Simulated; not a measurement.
# Single-point calculation of W

- system: W (1 atom in the cell)
- method: DFT, PBEsol, plane waves, PAW, PAW set soft_1, no spin polarisation

The structure derives from an entry of the Crystallography Open Database. Some settings of this run were made unusual or wrong on purpose. Figures and captions count atoms from 1; the log counts them from 0 in places.

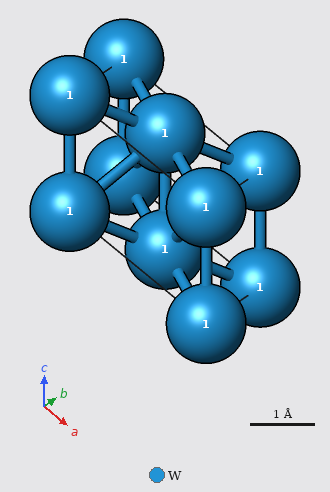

**Figure 1.** The structure as given in the input (ball-and-stick view of the cell 2 times as large as that of the calculation, set on its symmetry axes, seen slightly off an axis; atoms are numbered from 1 in the order of the input). Near neighbours in the crystal (not all of them lie inside the picture): W has 10 W at 1.88 to 2.09 Å.

What the run reported

```tsv
quantity	value
outcome	converged
space group (tolerance 0.01 Å)	C2/m (12)
electrons treated	14
free energy	−10228.0343 eV
Fermi energy	61.800 eV
gap on the k-point mesh	none (metallic)
pressure	2132.68 GPa
largest force (length of the vector)	under 0.001 eV/Å
hardware	1 thread of Intel Xeon (Sapphire Rapids), 32 GiB of memory available, shared host
wall time	9.2 s
peak memory	0.51 GiB
```

This input holds a deliberate fault: a lattice far too small (`crystal.lattice`). The atoms are squeezed together and the pressure is enormous. The run converged all the same; its numbers are those of the faulty input and shouldn't be used. Warnings of the run: the PAW datasets were made with another functional.

Input
```yaml
crystal:
  lattice:
    - [-0.13993888, 1.39938885, 1.53932773]
    - [1.25944996, 0.0, 1.39938885]
    - [1.39938885, 1.39938885, -0.13993888]
  atoms:
    - { symbol: W, position: [0.0, 0.0, 0.0] }
basis:
  ecutwfc: 420
kpoints:
  mp_grid: { grid: [20, 20, 20] }
hamiltonian:
  xc: pbesol
  pseudopotentials: { kind: paw, paw: { folder: soft_1 } }
scf:
  occupations: { method: gaussian, width: 0.15 }
  max_iter: 60
output:
  forces: true
  eigenvalues: true
  stress: true
```

Launched with:
```bash
dft run input.yaml --threads 1 --pin off --max-ram 2048MiB --backend cpu --events-out ev --progress --plain --runs-dir out
```

What the program printed
```
Warning: [file] the record states the generating functional pbe (its physics header spells it `PBE`), which answers neither for hamiltonian.xc's functional nor for the pbesol family's — results may be inconsistent (PPs are generated against a specific XC)
Engine: dft, x86_64-unknown-linux-gnu
Pseudopotentials: kind: paw
Pseudopotential: W, paw, valence charge 14, recommended cutoff 420 eV (normal), [file]
Functional definition: PBEsol
  exchange = pbesol_x
  correlation = pbesol_c
Crystal: 1 atoms, lattice volume = 5.974 Å³
Basis set: ecut = 420 eV, 123 PW (Γ), exchange–correlation on 30×30×30 points (8 copies of the dense FFT grid, shifted against one another)
Bands: 11, of which v1, the nominal top of the filled ones, is band 7 counted from 1 (6 counted from 0)
Symmetry: 4 space group operations
Space group: C2/m (ITA 12), of the structure as read, at distance tolerance 1.8e-5 Å
k-points: 2112 of 8000
Non-local potential: W, projectors of the file, l = 0: 3, l = 1: 2, l = 2: 2, l = 3: 1
PAW form: soft (Blöchl's): semilocal exchange-correlation on the pseudo side does not see the compensation charge
PAW frozen core: W, regenerated for the run's functional, and the local potential with it (the file was generated under x = pbe(κ = 0.804, μ = 0.2195149727645171), c = pbe(β = 0.06672455060314922))
PAW one-centre angular grid: W, 590 points (default); XC on 64 Gauss nodes
Initial density: superposition of atomic densities (chi_scale 0.1, normalization cell)
Initial wavefunctions: pseudopotential atomic-orbital guess
Functional: x = pbesol(κ = 0.804, μ = 0.12345679012345678), c = pbesol(β = 0.046)
SCF iter   1: F=—  HF=-10227.891606 eV  |F-HF|=—  |Δ(HF+E_count)|=         —  Δρ=4.76e-2  dr2=6.68e-2  ethr=3.10e-3  ⟨swp⟩=5.0  Hψ=127907  notcnv=0
preconditioner: auto → none  [metal: Δε(μ)=0.002 eV  Ē_g=39.123 eV  σ=0.150 eV  W_gap=0.01  n_scr=0 (ndim 8)  ℏωp=52.6 eV  f_vac=0.000  D(μ)=0.33/eV (n_scr^D=0)]
SCF iter   2: F=—  HF=-10227.990621 eV  |F-HF|=—  |Δ(HF+E_count)|=   9.90e-2  Δρ=1.80e-2  dr2=8.74e-3  ethr=4.77e-4  ⟨swp⟩=2.0  Hψ=47620  notcnv=0  defer=367
SCF iter   3: F=—  HF=-10228.034195 eV  |F-HF|=—  |Δ(HF+E_count)|=   4.36e-2  Δρ=1.31e-3  dr2=4.03e-5  ethr=6.24e-5  ⟨swp⟩=2.3  Hψ=43239  notcnv=0  defer=367
SCF iter   4: F=—  HF=-10228.034282 eV  |F-HF|=—  |Δ(HF+E_count)|=   8.63e-5  Δρ=1.75e-4  dr2=8.22e-7  ethr=2.88e-7  ⟨swp⟩=2.1  Hψ=38004  notcnv=0  defer=367
SCF iter   5: F=-10228.034281 eV  HF=-10228.034281 eV  |F-HF|=1.46e-9  |Δ(HF+E_count)|=   4.55e-7  Δρ=3.07e-5  dr2=2.17e-8  ethr=7.14e-10  ⟨swp⟩=6.8  Hψ=115186  notcnv=0
SCF 1 converged in 5 iterations: F = -10228.034281 eV  dr2 = 2.17e-8
  greatest PAW one-centre occupation: 1.015 electrons in one spin orbital (limit 2), on the W atom at site 0 (counted from 0), in its partial waves of l = 1
SCF converged after 5 iterations
Free energy (F): -10228.034281 eV
Harris-Foulkes:  -10228.034281 eV  (|F-HF|=1.46e-9)
Internal energy: -10228.030682 eV  (E = F + TS)
E sigma→0 (E₀):  -10228.032481 eV
Entropy (-TS):   -0.003600 eV (-3.600 meV/atom)
Fermi energy:    61.800149 eV
--- Per-component energies (eV) ---
  E_band       = 402.346922
  E_kinetic    = 531.859895
  E_local      = 167.039014  (includes V_loc(G=0)·N_el)
  E_nonlocal   = -8.793862
  E_hartree    = 81.610852
  E_xc         = -293.105430
  E_vxc        = -265.436130  (∫ρ·V_xc dr)
  E_paw        = -8468.476836  (= ΣΔE_a)
  E_vpaw       = -185.541551  (= ΣTr[D̂ρ^β])
  E_aug_tail   = 0.000173  (compensation charges beyond the density's cutoff)
  E_ewald      = -2238.386345
  E_core_change = 0.221858  (= ΣΔE_core)
  E_smearing   = -0.003600  (= −TS)
  E_closure    = 0.000000  (closes the sum)
  Σ components = -10228.034281   (vs F -10228.034281, Δ=0.00e0)
--- Forces (eV/Å), atoms counted from 1 ---
  atom   1  W     -0.00000000     0.00000000    -0.00000000
  max |Σ_I F_I| component: 2.47e-32 eV/Å
--- Stress (GPa, compression-positive) ---
     2221.883639      -0.000000     393.792828
       -0.000000    2059.146566      -0.000001
      393.792828      -0.000001    2117.013116
  P = ⅓ Tr σ = 2132.6811 GPa (21326.811 kbar)
--- Band table (eV; the first three rows and the last of 2112) ---
  k-point 0: bands = ["-19.8626", "24.9457", "26.1727", "28.9786", "49.7836", "50.1487", "55.9333", "60.5605", "64.6543", "70.5132", "73.7529"]
  k-point 1: bands = ["-19.7939", "24.5891", "25.9507", "28.9087", "49.9682", "50.7078", "55.8288", "60.6781", "64.6188", "69.9767", "74.3560"]
  k-point 2: bands = ["-19.5913", "23.2639", "25.7312", "28.7207", "50.2464", "52.2414", "55.7214", "60.9806", "64.6314", "68.8516", "75.7726"]
  k-point 2111: bands = ["-14.1493", "9.9967", "22.3020", "22.4311", "43.1448", "43.5365", "73.8442", "76.2835", "76.7555", "80.6611", "86.6641"]
```
